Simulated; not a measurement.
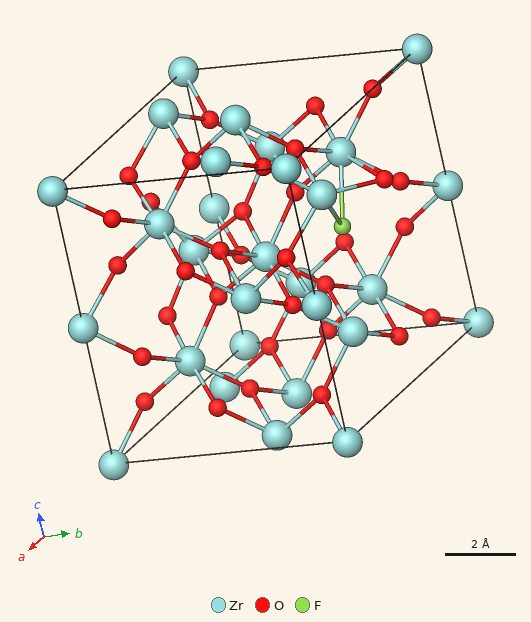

The structure (ball-and-stick view of the cell of the calculation, seen at an oblique angle). An atom can appear more than once, as a periodic image.

# Run report: Zr₁₆O₃₂F (charge −1), single-point calculation (part 1 of 3)

The run: single-point calculation of Zr₁₆O₃₂F (defect cell, 49 atoms in the cell, total charge −1). Method and program: DFT PBE, scalar-relativistic, plane waves, PAW, spin-polarised.

The structure derives from a Materials Project entry.

Input
```yaml
crystal:
  lattice:
    - [6.022807, -2.007602, -5.345887]
    - [-2.007602, 6.022807, -5.345887]
    - [8.030411, 8.030411, -2.0e-06]
  atoms:
    - { symbol: Zr, position: [0.0030781674, 0.0005989069, -0.0026568146] }
    - { symbol: Zr, position: [0.501162615, 0.5018445289, -0.0030164139] }
    - { symbol: Zr, position: [0.7535334519, 0.2528914459, 0.2469123494] }
    - { symbol: Zr, position: [0.252321491, 0.7514216607, 0.2477986132] }
    - { symbol: Zr, position: [0.5022496548, 0.5025104611, 0.4977218845] }
    - { symbol: Zr, position: [0.0044457041, 0.0013060457, 0.4979199204] }
    - { symbol: Zr, position: [0.249675172, 0.7472403684, 0.7489894768] }
    - { symbol: Zr, position: [0.7517647179, 0.2511667411, 0.747451449] }
    - { symbol: Zr, position: [0.6275329816, 0.8790840908, 0.247191084] }
    - { symbol: Zr, position: [0.1274859115, 0.3762009455, 0.2485260525] }
    - { symbol: Zr, position: [0.3786018835, 0.1247198229, 0.4984037394], spin: 0.2 }
    - { symbol: Zr, position: [0.8773550053, 0.6272487334, 0.4987965514] }
    - { symbol: Zr, position: [0.1272685698, 0.3741845813, 0.7461046994] }
    - { symbol: Zr, position: [0.625537967, 0.8759956102, 0.7470334438] }
    - { symbol: Zr, position: [0.8753861342, 0.6277529394, -0.0022421075] }
    - { symbol: Zr, position: [0.3781124305, 0.125314222, -0.0021008856] }
    - { symbol: O, position: [0.2066814746, 0.2042137041, 0.3989444805] }
    - { symbol: O, position: [0.7070978046, 0.7043693974, 0.394570832] }
    - { symbol: O, position: [0.9531735243, 0.4503378321, 0.6468225934] }
    - { symbol: O, position: [0.4055251196, 1.0074276944, 0.6968192032], spin: 0.64 }
    - { symbol: O, position: [0.7009747423, 0.7065761269, 0.8962408988] }
    - { symbol: O, position: [0.2070721064, 0.2007590728, 0.893903819] }
    - { symbol: O, position: [0.4525708202, 0.9531807285, 0.1479777604] }
    - { symbol: O, position: [0.9536541168, 0.4563324641, 0.1473060649] }
    - { symbol: O, position: [0.7980085457, 0.8020141484, 0.0971079772] }
    - { symbol: O, position: [0.3003742773, 0.2995065259, 0.0986074236] }
    - { symbol: O, position: [0.545916792, 0.0629617153, 0.3372521064], spin: 0.2 }
    - { symbol: O, position: [0.0523011071, 0.5480351927, 0.3508849894] }
    - { symbol: O, position: [0.2930159153, 0.309161856, 0.5876544711] }
    - { symbol: O, position: [0.8155973386, 0.7929441775, 0.6072475937] }
    - { symbol: O, position: [0.0495736352, 0.5509506888, 0.8470468847] }
    - { symbol: O, position: [0.5606033612, 0.0416107603, 0.8569457033] }
    - { symbol: O, position: [0.4268436484, 0.6756483565, 0.3482789503] }
    - { symbol: O, position: [0.9297634439, 0.1733246594, 0.3464702034] }
    - { symbol: O, position: [0.1804993273, 0.9231174881, 0.5976939748] }
    - { symbol: O, position: [0.6727261791, 0.4292302063, 0.6009444525] }
    - { symbol: O, position: [0.9246377754, 0.1722248479, 0.8486362634] }
    - { symbol: O, position: [0.4262113808, 0.6754691296, 0.8456535141] }
    - { symbol: O, position: [0.6749593395, 0.4257202166, 0.097794667] }
    - { symbol: O, position: [0.1769565438, 0.9235964138, 0.0974426402] }
    - { symbol: O, position: [0.8331495406, 0.0776929703, 0.1478024347] }
    - { symbol: O, position: [0.3283960086, 0.5787020432, 0.1458586781] }
    - { symbol: O, position: [0.5856896514, 0.321206856, 0.4039683263] }
    - { symbol: O, position: [0.0776855355, 0.8313277942, 0.394022969] }
    - { symbol: O, position: [0.3257023805, 0.568983253, 0.6507878984] }
    - { symbol: O, position: [0.8213625934, 0.0835332252, 0.6402523567] }
    - { symbol: O, position: [0.0765023196, 0.8249307413, 0.8986375844] }
    - { symbol: O, position: [0.5772759614, 0.3295061273, 0.8955576619] }
    - { symbol: F, position: [0.5101674612, -0.1435555147, 0.5824872434], spin: 0.19 }
magnetization:
  spin_polarized: true
total_charge: -1
basis:
  ecutwfc: 420
  fft_grid_basis: typed
kpoints:
  mp_grid: { grid: [2, 2, 1] }
hamiltonian:
  xc: pbe
  pseudopotentials: { kind: paw }
scf:
  occupations: { method: gaussian, width: 0.05 }
output:
  forces: true
  stress: false
  eigenvalues: true
  bader: true
  write_density: true
  volumetric_format: npy
  populations: true
```

Launched with:
```bash
dft run input.yaml --threads 4 --pin off --max-ram 10240MiB --backend cpu --events-out ev --progress --plain --runs-dir out
```

What the program printed
```
Engine: dft, x86_64-unknown-linux-gnu
Pseudopotentials: kind: paw
Pseudopotential: Zr, paw, valence charge 12, recommended cutoff 420 eV (normal), Zr.paw
Pseudopotential: O, paw, valence charge 6, recommended cutoff 420 eV (normal), O.paw
Pseudopotential: F, paw, valence charge 7, recommended cutoff 420 eV (normal), F.paw
Functional definition: PBE
  parameter kappa = 0.804
  parameter beta = 0.06672455060314922
  exchange = pbe_x(kappa = kappa, mu = beta*pi^2/3)
  correlation = pbe_c(beta = beta)
Crystal: 49 atoms, lattice volume = 689.486 Å³
Basis set: ecut = 420 eV, 13445 PW (Γ), exchange–correlation on 120×120×160 points (8 copies of the dense FFT grid, shifted against one another)
Bands: 246, of which v1, the nominal top of the filled ones, is band 196 counted from 1 (195 counted from 0)
Symmetry: 1 space group operations
Space group: P1 (ITA 1), of the structure as read, at distance tolerance 8.8e-5 Å
Magnetic group: BNS 1.1 (UNI 1), of the structure as read, at distance tolerance 8.8e-5 Å
k-points: 4
Non-local potential: Zr, projectors of the file, l = 0: 3, l = 1: 2, l = 2: 2, l = 3: 2
Non-local potential: O, projectors of the file, l = 0: 2, l = 1: 2, l = 2: 1
Non-local potential: F, projectors of the file, l = 0: 2, l = 1: 2, l = 2: 1
PAW form: soft (Blöchl's): semilocal exchange-correlation on the pseudo side does not see the compensation charge
PAW one-centre angular grid: Zr, 590 points (default); XC on 64 Gauss nodes
PAW one-centre angular grid: O, 110 points (default); XC on 64 Gauss nodes
PAW one-centre angular grid: F, 110 points (default); XC on 64 Gauss nodes
Initial density: superposition of atomic densities (chi_scale 0.1, normalization cell, long waves kept (reshape's long-wave potential 0.43 eV rms))
Starting moments: Σ|m| = 1.23 μB on 4 of 49 sites
Initial wavefunctions: pseudopotential atomic-orbital guess
Functional: x = pbe(κ = 0.804, μ = 0.2195149727645171), c = pbe(β = 0.06672455060314922)
SCF iter   1: F=—  HF=-85978.400829 eV  |F-HF|=—  |Δ(HF+E_count)|=         —  Δρ=5.60e-2 (↑5.40e-2 ↓5.60e-2)  dr2=1.14e2  dr2_m=1.76e-1  M=0.962 μB ∫|m|=1.092 μB  β_m=0.30  ethr=3.10e-3  ⟨swp⟩=5.2  Hψ=7361  notcnv=0  defer=36
Mixer restart at iter 1: flushing history
preconditioner: auto → Resta (q_TF=auto, 2.483 Å⁻¹)  ε∞=5.3  [insulator: Δε(μ)=0.049 eV  Ē_g=11.087 eV  σ=0.050 eV  W_gap=0.51  n_scr=184 (ndim 8)  ℏωp=23.0 eV  f_vac=0.000  D(μ)=13.63/eV (n_scr^D=82)  ε∞_Penn≈5.3]
spin=Collinear: Resta preconditioning applied to the charge; magnetization (m = ρ↑ − ρ↓) channel mixes plain (no charge-response kernel on spin).
SCF iter   2: F=—  HF=-85976.907644 eV  |F-HF|=—  |Δ(HF+E_count)|=    1.49e0  Δρ=2.17e-2 (↑2.08e-2 ↓2.17e-2)  dr2=1.76e1  dr2_m=2.85e-1  M=0.867 μB ∫|m|=1.063 μB  β_m=0.34  ethr=3.10e-3  ⟨swp⟩=3.9  Hψ=4452  notcnv=0  defer=331
preconditioner: auto → Kerker (q_TF=auto, 2.483 Å⁻¹)  [metal: Δε(μ)=0.030 eV  Ē_g=10.888 eV  σ=0.050 eV  W_gap=0.32  n_scr=184 (ndim 8)  ℏωp=22.9 eV  f_vac=0.001  D(μ)=14.08/eV (n_scr^D=86)]
spin=Collinear: Kerker preconditioning applied to the charge; magnetization (m = ρ↑ − ρ↓) channel mixes plain (no charge-response kernel on spin).
SCF iter   3: F=—  HF=-85976.974629 eV  |F-HF|=—  |Δ(HF+E_count)|=   6.70e-2  Δρ=1.75e-2 (↑1.45e-2 ↓1.75e-2)  dr2=8.08e0  dr2_m=1.22e-1  M=0.334 μB ∫|m|=0.486 μB  β_m=0.61  ethr=3.10e-3  ⟨swp⟩=2.0  Hψ=2338  notcnv=0  defer=316
SCF iter   4: F=—  HF=-85980.960362 eV  |F-HF|=—  |Δ(HF+E_count)|=    3.99e0  Δρ=7.29e-3 (↑7.29e-3 ↓6.48e-3)  dr2=1.33e0  dr2_m=1.52e-2  M=0.000 μB ∫|m|=0.070 μB  β_m=0.66  ethr=2.06e-3  ⟨swp⟩=2.0  Hψ=3374  notcnv=0  defer=346
SCF iter   5: F=—  HF=-85980.962807 eV  |F-HF|=—  |Δ(HF+E_count)|=   2.45e-3  Δρ=3.00e-3 (↑2.98e-3 ↓3.00e-3)  dr2=4.89e-1  dr2_m=2.32e-3  M=0.000 μB ∫|m|=0.021 μB  β_m=0.76  ethr=3.40e-4  ⟨swp⟩=2.0  Hψ=3112  notcnv=0  defer=352
SCF iter   6: F=—  HF=-85980.973121 eV  |F-HF|=—  |Δ(HF+E_count)|=   1.03e-2  Δρ=2.23e-3 (↑1.83e-3 ↓2.23e-3)  dr2=1.48e-1  dr2_m=2.58e-3  M=0.000 μB ∫|m|=0.014 μB  β_m=0.79  ethr=1.25e-4  ⟨swp⟩=2.0  Hψ=2812  notcnv=0  defer=352
preconditioner: auto → Resta (q_TF=auto, 2.483 Å⁻¹)  ε∞=5.3  [insulator: Δε(μ)=1.608 eV  Ē_g=11.098 eV  σ=0.050 eV  W_gap=1.00  n_scr=184 (ndim 8)  ℏωp=23.0 eV  f_vac=0.090  D(μ)=0.00/eV (n_scr^D=0)  ε∞_Penn≈5.3]
spin=Collinear: Resta preconditioning applied to the charge; magnetization (m = ρ↑ − ρ↓) channel mixes plain (no charge-response kernel on spin).
SCF iter   7: F=—  HF=-85981.050470 eV  |F-HF|=—  |Δ(HF+E_count)|=   7.73e-2  Δρ=7.80e-4 (↑6.88e-4 ↓7.80e-4)  dr2=1.83e-2  dr2_m=2.06e-4  M=0.000 μB ∫|m|=0.011 μB  β_m=0.89  ethr=3.78e-5  ⟨swp⟩=2.0  Hψ=3093  notcnv=0  defer=351
SCF iter   8: F=—  HF=-85981.064621 eV  |F-HF|=—  |Δ(HF+E_count)|=   1.42e-2  Δρ=5.33e-4 (↑5.33e-4 ↓4.80e-4)  dr2=5.57e-3  dr2_m=1.18e-5  M=0.000 μB ∫|m|=0.003 μB  β_m=0.80  ethr=4.67e-6  ⟨swp⟩=2.6  Hψ=3168  notcnv=0  defer=350
SCF iter   9: F=—  HF=-85981.067383 eV  |F-HF|=—  |Δ(HF+E_count)|=   2.76e-3  Δρ=1.47e-4 (↑1.13e-4 ↓1.47e-4)  dr2=3.97e-4  dr2_m=1.53e-5  M=0.000 μB ∫|m|=0.001 μB  β_m=0.87  ethr=1.42e-6  ⟨swp⟩=3.0  Hψ=3034  notcnv=0  defer=350
SCF iter  10: F=—  HF=-85981.067896 eV  |F-HF|=—  |Δ(HF+E_count)|=   5.13e-4  Δρ=9.93e-5 (↑8.54e-5 ↓9.93e-5)  dr2=2.04e-4  dr2_m=3.45e-6  M=0.000 μB ∫|m|=0.001 μB  β_m=0.76  ethr=1.01e-7  ⟨swp⟩=2.0  Hψ=3006  notcnv=0  defer=350
SCF iter  11: F=—  HF=-85981.067900 eV  |F-HF|=—  |Δ(HF+E_count)|=   4.78e-6  Δρ=4.18e-5 (↑4.18e-5 ↓3.36e-5)  dr2=3.26e-5  dr2_m=5.30e-7  M=0.000 μB ∫|m|=0.000 μB  β_m=0.74  ethr=5.21e-8  ⟨swp⟩=2.0  Hψ=3024  notcnv=0  defer=350
SCF iter  12: F=—  HF=-85981.067930 eV  |F-HF|=—  |Δ(HF+E_count)|=   2.92e-5  Δρ=1.61e-5 (↑1.35e-5 ↓1.61e-5)  dr2=6.82e-6  dr2_m=9.19e-8  M=0.000 μB ∫|m|=0.000 μB  β_m=0.74  ethr=8.32e-9  ⟨swp⟩=2.0  Hψ=3024  notcnv=0  defer=350
SCF iter  13: F=—  HF=-85981.067932 eV  |F-HF|=—  |Δ(HF+E_count)|=   2.38e-6  Δρ=6.58e-6 (↑6.58e-6 ↓5.98e-6)  dr2=9.43e-7  dr2_m=7.51e-9  M=0.000 μB ∫|m|=0.000 μB  β_m=0.81  ethr=1.74e-9  ⟨swp⟩=2.1  Hψ=3025  notcnv=0  defer=350
SCF iter  14: F=—  HF=-85981.067934 eV  |F-HF|=—  |Δ(HF+E_count)|=   1.70e-6  Δρ=2.48e-6 (↑2.26e-6 ↓2.48e-6)  dr2=1.32e-7  dr2_m=6.85e-10  M=0.000 μB ∫|m|=0.000 μB  β_m=0.82  ethr=2.41e-10  ⟨swp⟩=3.0  Hψ=3036  notcnv=0  defer=350
SCF iter  15: F=-85981.067934 eV  HF=-85981.067934 eV  |F-HF|=2.61e-8  |Δ(HF+E_count)|=   9.34e-8  Δρ=1.69e-6 (↑1.69e-6 ↓1.65e-6)  dr2=6.69e-8  dr2_m=2.11e-10  M=0.000 μB ∫|m|=0.000 μB  ethr=2.55e-11  ⟨swp⟩=12.0  Hψ=9797  notcnv=0
SCF 1 converged in 15 iterations: F = -85981.067934 eV  dr2 = 6.69e-8
  greatest PAW one-centre occupation: 0.995 electrons in one spin orbital (limit 2), on the Zr atom at site 12 (counted from 0), in its partial waves of l = 0
```

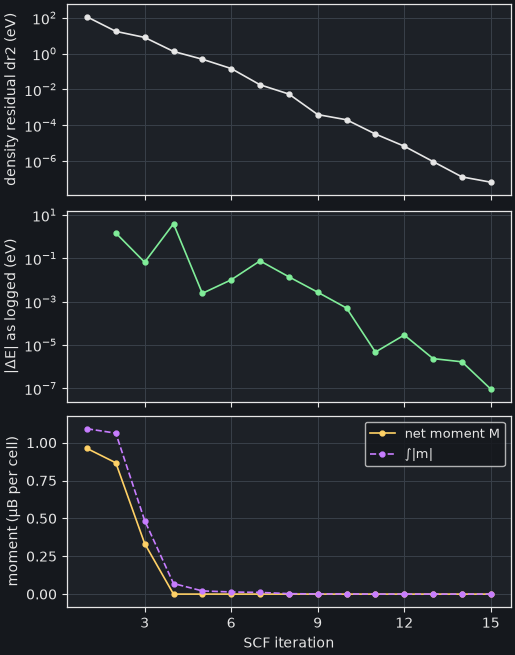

Convergence of the self-consistent field: density residual dr2, size of the energy change and magnetic moment against the SCF iteration. The residual falls at every step. The net moment goes from 1.0 to 0.0 μB per cell, and ∫|m| falls to zero.

```
WARN: the starting moments were not kept: the SCF closed with an absolute magnetisation of 9.2e-6 μB, where they sum to 1.23 μB in size (4 sites). That is at most 0.1 of that sum. Measured as dr2_m measures the in/out step, that magnetisation stands 2.3e-11 eV from none, at or under the dr2_threshold of 1.0e-7 eV: it is no larger than a step whose dr2_m would equal this threshold. The system may hold no moment; this SCF shows only that its start led to no more than that. To try another start: raise the starting moments (crystal.atoms[].spin, magnetization.per_species, magnetization.initial_magnetization, or on a non-collinear deck that types none of these the spinor_matrix: blocks that start its atoms; where the total moment is fixed, keep their sum and leave initial_magnetization as it is; typed ones take the place of any that the run laid by itself, positive ones on a crystal's lanthanoids without a Hubbard term where scf.initial_density.shell_occupations: [] is typed) or, if the notice of its spin-set hold's release reads "site moments contracting" or "site moments show no strong build", lengthen the hold (scf.mixing.spin_hold: { on: { confirm: 4 } }). Each may lead to a state that holds a moment. A second SCF, from the converged charge density, with the starting moments and any scf.initial_density.shell_occupations laid on it anew, would have followed, and was not run: the deck does not ask for one (magnetization.retry_lost_moments is false, the default). To let it run, set magnetization.retry_lost_moments: true and run the deck again, where that key's refused combinations let it; where memory then withholds it, that run's warning says so.
SCF converged after 15 iterations
Magnetization: 0.0000 μB (196.0000 up, 196.0000 down)
Absolute magnetization: 0.0000 μB (∫|ρ↑−ρ↓|, with the PAW one-centre terms)
Spin contamination: 0.0000 ħ² per cell (⟨S²⟩ above its minimum at these occupations)
```

A run of the calculation behind this (49 atoms in its input) needed 3.7 min on 4 threads of Intel Xeon Platinum 8259CL (Skylake/Cascade Lake), with a peak memory of 3.6 GiB. The host was shared, and the program was a development build.
